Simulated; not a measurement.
Geometry relaxation, with input and output: Ta12Si (part 1 of 2)

The run: geometry relaxation of Ta12Si (slab, 13 atoms in the cell). Method and program: DFT PBE, scalar-relativistic, plane waves, PAW, PAW set soft_1, no spin polarisation.

The structure derives from an entry of the Crystallography Open Database. The input holds or restrains some coordinates. Forces given for the steps count only the free coordinates. Figures and captions count atoms from 1; the log counts them from 0 in places.

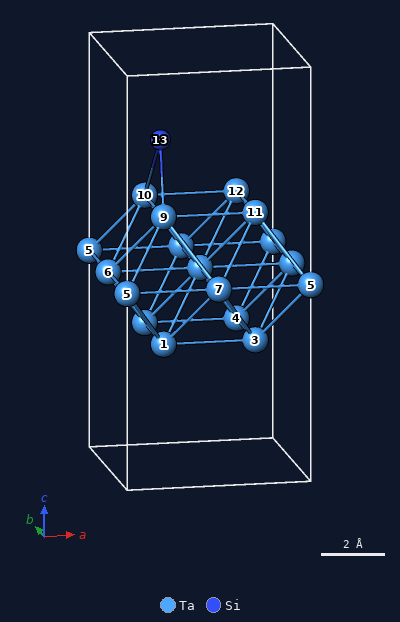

The input geometry (ball-and-stick view of the cell of the calculation, with the vacuum cut short, seen slightly off an axis; atoms are numbered from 1 in the order of the input). An atom can appear more than once, as a periodic image. Near neighbours in the periodic cell (some may lie outside the picture): Ta has 8 Ta at 2.97 to 2.99 Å; Ta has 12 Ta at 2.97 to 2.99 Å; Ta has 1 Si at 2.46 to 3.46 Å and 8 Ta at 2.97 to 2.99 Å; Si has 2 Ta at 2.46 to 3.46 Å.

## Input
```yaml
crystal:
  lattice:
    - [5.9723607044, 0.0, 0.0]
    - [0.0, 5.9723607044, 0.0]
    - [0.0, 0.0, 19.6753827862]
  atoms:
    - { symbol: Ta, position: [0.25, 0.25, 0.2032997296] }
    - { symbol: Ta, position: [0.25, 0.75, 0.2032997296] }
    - { symbol: Ta, position: [0.75, 0.25, 0.2032997296] }
    - { symbol: Ta, position: [0.75, 0.75, 0.2032997296] }
    - { symbol: Ta, position: [0.0, 0.0, 0.3094166865] }
    - { symbol: Ta, position: [0.0, 0.5, 0.3094166865] }
    - { symbol: Ta, position: [0.5, 0.0, 0.3094166865] }
    - { symbol: Ta, position: [0.5, 0.5, 0.3094166865] }
    - { symbol: Ta, position: [0.25, 0.25, 0.4155132774] }
    - { symbol: Ta, position: [0.25, 0.75, 0.4155132774] }
    - { symbol: Ta, position: [0.75, 0.25, 0.4155132774] }
    - { symbol: Ta, position: [0.75, 0.75, 0.4155132774] }
    - { symbol: Si, position: [0.25, 0.3333333333, 0.5379379736] }
basis:
  ecutwfc: 420
kpoints:
  mp_grid: { grid: [5, 5, 1] }
hamiltonian:
  xc: pbe
  pseudopotentials: { kind: paw, paw: { folder: soft_1 } }
scf:
  occupations: { method: gaussian, width: 0.1 }
output:
  forces: true
  eigenvalues: true
relax:
  adjacent_minimum: "off"
  f_tol: 0.025
  max_steps: 16
  constraints:
    - { sites: [0, 1, 2, 3, 4, 5, 6, 7, 8, 9, 10, 11] }
    - { sites: [12], fix: xy }
efield:
  axis: 3
  dipole_correction: true
  ramp_width: 0.04
```

Command:
```bash
dft run input.yaml --threads 4 --pin off --max-ram 12288MiB --backend cpu --events-out ev --progress --plain --runs-dir out
```

## What the program printed
```
Engine: dft, x86_64-unknown-linux-gnu
Pseudopotentials: kind: paw
Pseudopotential: Ta, paw, valence charge 13, recommended cutoff 420 eV (normal), [file]
Pseudopotential: Si, paw, valence charge 4, recommended cutoff 420 eV (normal), [file]
Functional definition: PBE
  parameter kappa = 0.804
  parameter beta = 0.06672455060314922
  exchange = pbe_x(kappa = kappa, mu = beta*pi^2/3)
  correlation = pbe_c(beta = beta)
Crystal: 13 atoms, lattice volume = 701.803 Å³
Basis set: ecut = 420 eV, 13665 PW (Γ), exchange–correlation on 80×80×270 points (8 copies of the dense FFT grid, shifted against one another)
Bands: 96, of which v1, the nominal top of the filled ones, is band 80 counted from 1 (79 counted from 0)
Symmetry: 2 space group operations
Space group: Pm (ITA 6), of the structure as read, at distance tolerance 8.9e-5 Å
k-points: 9 of 25 (time reversal used)
Non-local potential: Ta, projectors of the file, l = 0: 3, l = 1: 2, l = 2: 2, l = 3: 1
Non-local potential: Si, projectors of the file, l = 0: 2, l = 1: 2, l = 2: 1
PAW form: soft (Blöchl's): semilocal exchange-correlation on the pseudo side does not see the compensation charge
PAW one-centre angular grid: Ta, 590 points (default); XC on 64 Gauss nodes
PAW one-centre angular grid: Si, 110 points (default); XC on 64 Gauss nodes
Initial density: superposition of atomic densities (neutral atoms: chi_scale 0, normalization atom)
Initial wavefunctions: pseudopotential atomic-orbital guess
Functional: x = pbe(κ = 0.804, μ = 0.2195149727645171), c = pbe(β = 0.06672455060314922)
SCF iter   1: F=—  HF=-119828.902967 eV  |F-HF|=—  |Δ(HF+E_count)|=         —  Δρ=4.00e-2  dr2=1.03e2  ethr=3.10e-3  p=0.000 e·Å  D=3.90e-7 V/Å  ΔV_dip=-0.00 eV  dr2_dipole=2.14e-2  V_vac-E_F(+/−)=6.57/6.57 eV  ⟨swp⟩=9.9  Hψ=4046  notcnv=0
efield: sawtooth ramp at fractional position 0.8506 (placed from the atoms, in the widest stretch of the axis that holds none; the zero of the levels goes with the place), width 0.0400; the density the first Hamiltonian is built on has a dipole p = 0.000 e·Å; the dipole correction subtracts the counter field D = 3.90e-7 V/Å, which shifts the + side's vacuum level by -0.00 eV against the − side's; the planar-averaged density in the ramp window peaks in size at 6.1e-6 e/Å³
preconditioner: auto → LDOS  [metal: Δε(μ)=0.013 eV  Ē_g=3.700 eV  σ=0.100 eV  W_gap=0.07  n_scr=104 (ndim 8)  ℏωp=11.2 eV  f_vac=0.520  D(μ)=23.38/eV (n_scr^D=186)  β→1.0]
SCF iter   2: F=—  HF=-119820.129727 eV  |F-HF|=—  |Δ(HF+E_count)|=    8.77e0  Δρ=2.10e-2  dr2=5.54e0  ethr=3.10e-3  p=-0.220 e·Å  D=-5.66e-2 V/Å  ΔV_dip=1.11 eV  dr2_dipole=6.44e-1  V_vac-E_F(+/−)=5.40/4.29 eV  ⟨swp⟩=3.9  Hψ=2021  notcnv=0  defer=44
SCF iter   3: F=—  HF=-119819.906484 eV  |F-HF|=—  |Δ(HF+E_count)|=   2.23e-1  Δρ=6.54e-3  dr2=1.12e0  ethr=3.10e-3  p=-0.050 e·Å  D=-1.28e-2 V/Å  ΔV_dip=0.25 eV  dr2_dipole=1.01e-2  V_vac-E_F(+/−)=5.11/4.86 eV  ⟨swp⟩=2.9  Hψ=1692  notcnv=0  defer=45
SCF iter   4: F=—  HF=-119819.773062 eV  |F-HF|=—  |Δ(HF+E_count)|=   1.33e-1  Δρ=1.67e-3  dr2=3.98e-2  ethr=6.98e-4  p=-0.072 e·Å  D=-1.85e-2 V/Å  ΔV_dip=0.36 eV  dr2_dipole=6.76e-3  V_vac-E_F(+/−)=5.03/4.67 eV  ⟨swp⟩=3.0  Hψ=1665  notcnv=0  defer=43
SCF iter   5: F=—  HF=-119819.772063 eV  |F-HF|=—  |Δ(HF+E_count)|=   9.99e-4  Δρ=5.68e-4  dr2=2.84e-3  ethr=2.49e-5  p=-0.063 e·Å  D=-1.63e-2 V/Å  ΔV_dip=0.32 eV  dr2_dipole=4.17e-5  V_vac-E_F(+/−)=4.95/4.63 eV  ⟨swp⟩=2.6  Hψ=1273  notcnv=0  defer=43
SCF iter   6: F=—  HF=-119819.772700 eV  |F-HF|=—  |Δ(HF+E_count)|=   6.37e-4  Δρ=1.94e-4  dr2=4.44e-4  ethr=1.78e-6  p=-0.062 e·Å  D=-1.59e-2 V/Å  ΔV_dip=0.31 eV  dr2_dipole=2.50e-5  V_vac-E_F(+/−)=4.93/4.62 eV  ⟨swp⟩=2.1  Hψ=1170  notcnv=0  defer=43
SCF iter   7: F=—  HF=-119819.772807 eV  |F-HF|=—  |Δ(HF+E_count)|=   1.06e-4  Δρ=8.14e-5  dr2=7.21e-5  ethr=2.77e-7  p=-0.061 e·Å  D=-1.58e-2 V/Å  ΔV_dip=0.31 eV  dr2_dipole=1.15e-7  V_vac-E_F(+/−)=4.93/4.62 eV  ⟨swp⟩=2.3  Hψ=1120  notcnv=0  defer=43
SCF iter   8: F=-119819.772815 eV  HF=-119819.772817 eV  |F-HF|=2.77e-6  |Δ(HF+E_count)|=   1.09e-5  Δρ=1.72e-5  dr2=4.63e-6  ethr=9.77e-9  p=-0.061 e·Å  D=-1.57e-2 V/Å  ΔV_dip=0.31 eV  dr2_dipole=3.29e-7  V_vac-E_F(+/−)=4.93/4.62 eV  ⟨swp⟩=21.2  Hψ=5054  notcnv=0
WARN: efield: at this solve's end the planar-averaged density reaches 1.76e-5 e/Å³ inside the ramp window [0.7998, 0.9414] (bound 1e-5 e/Å³); the window's nearer edge stands 5.15 Å from this solve's nearest atom along the axis. Its work functions, free energy, forces, stress, dipole, levels and responses can be off, and this figure does not tell by how much. A short vacuum, a low `basis.ecutwfc` or `basis.ecutrho_ratio` and negative occupations (`scf.occupations.method`) can put density there. See the manual's quickstart, § The vacuum guard
SCF 1 converged in 8 iterations: F = -119819.772815 eV  dr2 = 4.63e-6
  greatest PAW one-centre occupation: 0.999 electrons in one spin orbital (limit 2), on the Ta atom at site 6 (counted from 0), in its partial waves of l = 0
relax step   1: F+E_penalty+E_count = -119819.77281469 eV  Δ(F+E_penalty+E_count) = +0.000e0 eV  max|allowed force component| = 1.474e-1 eV/Å  Δτ_max = 0.0000 Å  (8 SCF iters, dr2 threshold 1.56e-5 eV, accepted)
Initial density: handed on by an earlier stage of this run
Initial wavefunctions: those handed on with the density
iter 1 solved again at ethr=8.11e-6 eV; its pass at ethr=3.10e-3 eV (dr2=1.30e-2 eV) is discarded
SCF iter   1: F=—  HF=-119819.774755 eV  |F-HF|=—  |Δ(HF+E_count)|=         —  Δρ=5.49e-4  dr2=1.33e-2  ethr=8.11e-6  p=-0.061 e·Å  D=-1.57e-2 V/Å  ΔV_dip=0.31 eV  dr2_dipole=3.65e-3  V_vac-E_F(+/−)=4.93/4.62 eV  ⟨swp⟩=1.1  Hψ=2078  notcnv=0  defer=7
efield: sawtooth ramp at fractional position 0.8506 (handed on by an earlier solve), width 0.0400; the density the first Hamiltonian is built on has a dipole p = -0.061 e·Å; the dipole correction subtracts the counter field D = -1.57e-2 V/Å, which shifts the + side's vacuum level by +0.31 eV against the − side's; the planar-averaged density in the ramp window peaks in size at 1.8e-5 e/Å³
preconditioner: auto → LDOS  [metal: Δε(μ)=0.027 eV  Ē_g=3.212 eV  σ=0.100 eV  W_gap=0.15  n_scr=104 (ndim 8)  ℏωp=11.2 eV  f_vac=0.525  D(μ)=18.09/eV (n_scr^D=104)  β→1.0]
SCF iter   2: F=—  HF=-119819.773871 eV  |F-HF|=—  |Δ(HF+E_count)|=   8.84e-4  Δρ=2.59e-4  dr2=6.14e-4  ethr=8.11e-6  p=-0.062 e·Å  D=-1.61e-2 V/Å  ΔV_dip=0.32 eV  dr2_dipole=1.75e-5  V_vac-E_F(+/−)=4.93/4.62 eV  ⟨swp⟩=2.0  Hψ=1099  notcnv=0  defer=7
SCF iter   3: F=—  HF=-119819.773815 eV  |F-HF|=—  |Δ(HF+E_count)|=   5.69e-5  Δρ=9.07e-5  dr2=2.50e-4  ethr=3.83e-7  p=-0.062 e·Å  D=-1.59e-2 V/Å  ΔV_dip=0.31 eV  dr2_dipole=3.75e-5  V_vac-E_F(+/−)=4.93/4.62 eV  ⟨swp⟩=3.0  Hψ=1589  notcnv=0  defer=7
SCF iter   4: F=—  HF=-119819.773792 eV  |F-HF|=—  |Δ(HF+E_count)|=   2.21e-5  Δρ=2.95e-5  dr2=2.93e-5  ethr=1.56e-7  p=-0.062 e·Å  D=-1.59e-2 V/Å  ΔV_dip=0.31 eV  dr2_dipole=5.11e-6  V_vac-E_F(+/−)=4.93/4.62 eV  ⟨swp⟩=2.0  Hψ=1104  notcnv=0  defer=7
SCF iter   5: F=—  HF=-119819.773791 eV  |F-HF|=—  |Δ(HF+E_count)|=   1.31e-6  Δρ=7.04e-6  dr2=1.43e-6  ethr=1.83e-8  p=-0.061 e·Å  D=-1.58e-2 V/Å  ΔV_dip=0.31 eV  dr2_dipole=2.48e-7  V_vac-E_F(+/−)=4.93/4.62 eV  ⟨swp⟩=2.0  Hψ=1076  notcnv=0  defer=7
SCF iter   6: F=-119819.773791 eV  HF=-119819.773791 eV  |F-HF|=3.35e-8  |Δ(HF+E_count)|=   3.50e-8  Δρ=2.16e-6  dr2=7.86e-8  ethr=8.49e-10  p=-0.061 e·Å  D=-1.58e-2 V/Å  ΔV_dip=0.31 eV  dr2_dipole=1.91e-9  V_vac-E_F(+/−)=4.93/4.62 eV  ⟨swp⟩=13.3  Hψ=3484  notcnv=0
WARN: efield: at this solve's end the planar-averaged density reaches 1.76e-5 e/Å³ inside the ramp window [0.7998, 0.9414] (bound 1e-5 e/Å³); the window's nearer edge stands 5.15 Å from this solve's nearest atom along the axis. Its work functions, free energy, forces, stress, dipole, levels and responses can be off, and this figure does not tell by how much. A short vacuum, a low `basis.ecutwfc` or `basis.ecutrho_ratio` and negative occupations (`scf.occupations.method`) can put density there. See the manual's quickstart, § The vacuum guard
SCF 2 converged in 6 iterations: F = -119819.773791 eV  dr2 = 7.86e-8
relax step   2: F+E_penalty+E_count = -119819.77379100 eV  Δ(F+E_penalty+E_count) = -9.763e-4 eV  max|allowed force component| = 5.639e-2 eV/Å  Δτ_max = 0.0210 Å  (6 SCF iters, dr2 threshold 1.36e-6 eV, accepted)
SCF iter   1: F=—  HF=-119819.774013 eV  |F-HF|=—  |Δ(HF+E_count)|=         —  Δρ=1.44e-4  dr2=9.16e-4  ethr=5.87e-6  p=-0.061 e·Å  D=-1.58e-2 V/Å  ΔV_dip=0.31 eV  dr2_dipole=2.50e-4  V_vac-E_F(+/−)=4.93/4.62 eV  ⟨swp⟩=1.9  Hψ=1097  notcnv=0
efield: sawtooth ramp at fractional position 0.8506 (handed on by an earlier solve), width 0.0400; the density the first Hamiltonian is built on has a dipole p = -0.061 e·Å; the dipole correction subtracts the counter field D = -1.58e-2 V/Å, which shifts the + side's vacuum level by +0.31 eV against the − side's; the planar-averaged density in the ramp window peaks in size at 1.8e-5 e/Å³
preconditioner: auto → LDOS  [metal: Δε(μ)=0.032 eV  Ē_g=3.211 eV  σ=0.100 eV  W_gap=0.17  n_scr=104 (ndim 8)  ℏωp=11.2 eV  f_vac=0.525  D(μ)=17.97/eV (n_scr^D=104)  β→1.0]
SCF iter   2: F=—  HF=-119819.773965 eV  |F-HF|=—  |Δ(HF+E_count)|=   4.87e-5  Δρ=6.57e-5  dr2=3.92e-5  ethr=5.72e-7  p=-0.061 e·Å  D=-1.57e-2 V/Å  ΔV_dip=0.31 eV  dr2_dipole=1.35e-6  V_vac-E_F(+/−)=4.93/4.62 eV  ⟨swp⟩=2.0  Hψ=1261  notcnv=0
SCF iter   3: F=—  HF=-119819.773953 eV  |F-HF|=—  |Δ(HF+E_count)|=   1.16e-5  Δρ=2.18e-5  dr2=1.33e-5  ethr=2.45e-8  p=-0.061 e·Å  D=-1.57e-2 V/Å  ΔV_dip=0.31 eV  dr2_dipole=1.86e-6  V_vac-E_F(+/−)=4.93/4.62 eV  ⟨swp⟩=3.0  Hψ=1580  notcnv=0
SCF iter   4: F=—  HF=-119819.773952 eV  |F-HF|=—  |Δ(HF+E_count)|=   1.18e-6  Δρ=6.46e-6  dr2=1.23e-6  ethr=8.32e-9  p=-0.061 e·Å  D=-1.58e-2 V/Å  ΔV_dip=0.31 eV  dr2_dipole=1.95e-7  V_vac-E_F(+/−)=4.93/4.62 eV  ⟨swp⟩=2.0  Hψ=1126  notcnv=0
SCF iter   5: F=-119819.773952 eV  HF=-119819.773952 eV  |F-HF|=5.24e-8  |Δ(HF+E_count)|=   1.14e-8  Δρ=1.66e-6  dr2=6.74e-8  ethr=6.25e-11  p=-0.061 e·Å  D=-1.58e-2 V/Å  ΔV_dip=0.31 eV  dr2_dipole=8.60e-9  V_vac-E_F(+/−)=4.93/4.62 eV  ⟨swp⟩=10.0  Hψ=4154  notcnv=0
WARN: efield: at this solve's end the planar-averaged density reaches 1.76e-5 e/Å³ inside the ramp window [0.7998, 0.9414] (bound 1e-5 e/Å³); the window's nearer edge stands 5.15 Å from this solve's nearest atom along the axis. Its work functions, free energy, forces, stress, dipole, levels and responses can be off, and this figure does not tell by how much. A short vacuum, a low `basis.ecutwfc` or `basis.ecutrho_ratio` and negative occupations (`scf.occupations.method`) can put density there. See the manual's quickstart, § The vacuum guard
SCF 3 converged in 5 iterations: F = -119819.773952 eV  dr2 = 6.74e-8
relax step   3: F+E_penalty+E_count = -119819.77395170 eV  Δ(F+E_penalty+E_count) = -1.607e-4 eV  max|allowed force component| = 1.440e-3 eV/Å  Δτ_max = 0.0056 Å  (5 SCF iters, accepted)
```

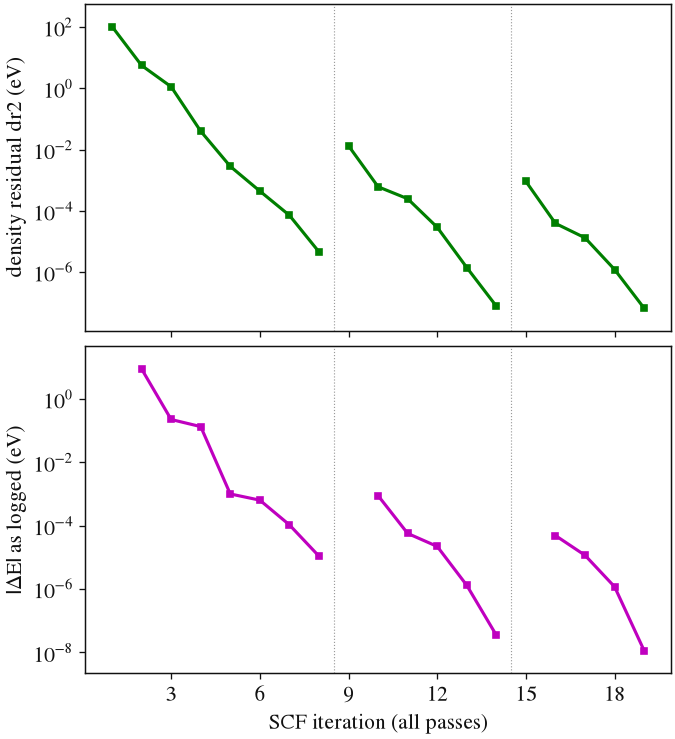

Convergence of the self-consistent field: density residual dr2 and size of the energy change against the SCF iteration. The dotted lines part the SCF passes of the relaxation: geometry steps, rejected trials and re-solves on a re-selected basis. The passes take 8, 6 and 5 iterations.

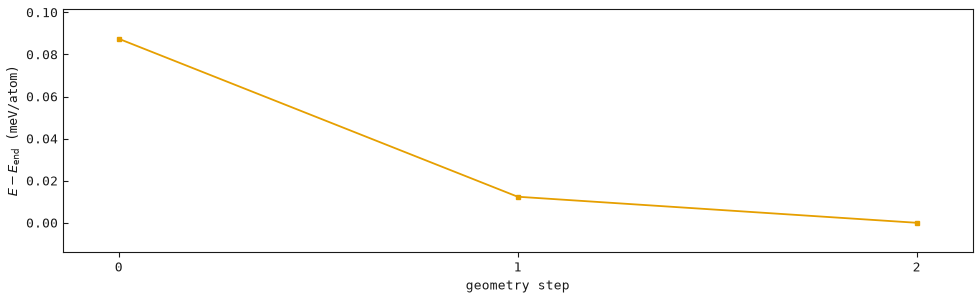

Progress of the restrained relaxation, step by step (the first geometry is step 0 here and step 1 in the log).

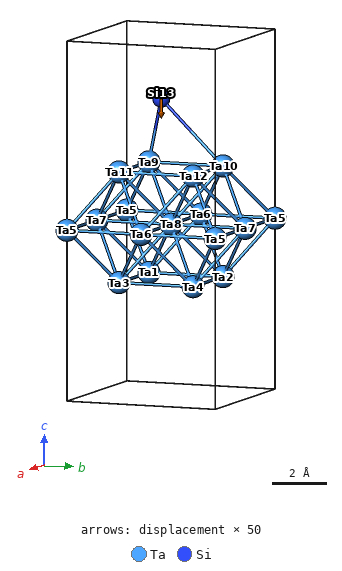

The starting structure with the displacements as orange arrows, magnified 50 times (ball-and-stick view of the cell of the calculation, with the vacuum cut short, seen slightly off an axis). The largest move is that of Si13, 0.015 Å. Ta stays in place. The cell doesn't change. Among the contacts that change: Ta9–Si13 2.460 → 2.445 Å, Ta10–Si13 3.463 → 3.453 Å. After 2 geometry steps the energy has fallen by 0.1 meV per atom. The largest force component goes from 0.15 to 0.0014 eV/Å. (Atoms are counted from 1 in the order of the input.)

Cost: a run of the PBE relaxation behind this (13 atoms in its input) needed 41 s (wall time) on 4 threads of Intel Xeon Platinum 8175M (Skylake/Cascade Lake), with a peak memory of 1.8 GiB. The host was shared, so the time is rough. The program was a development build.
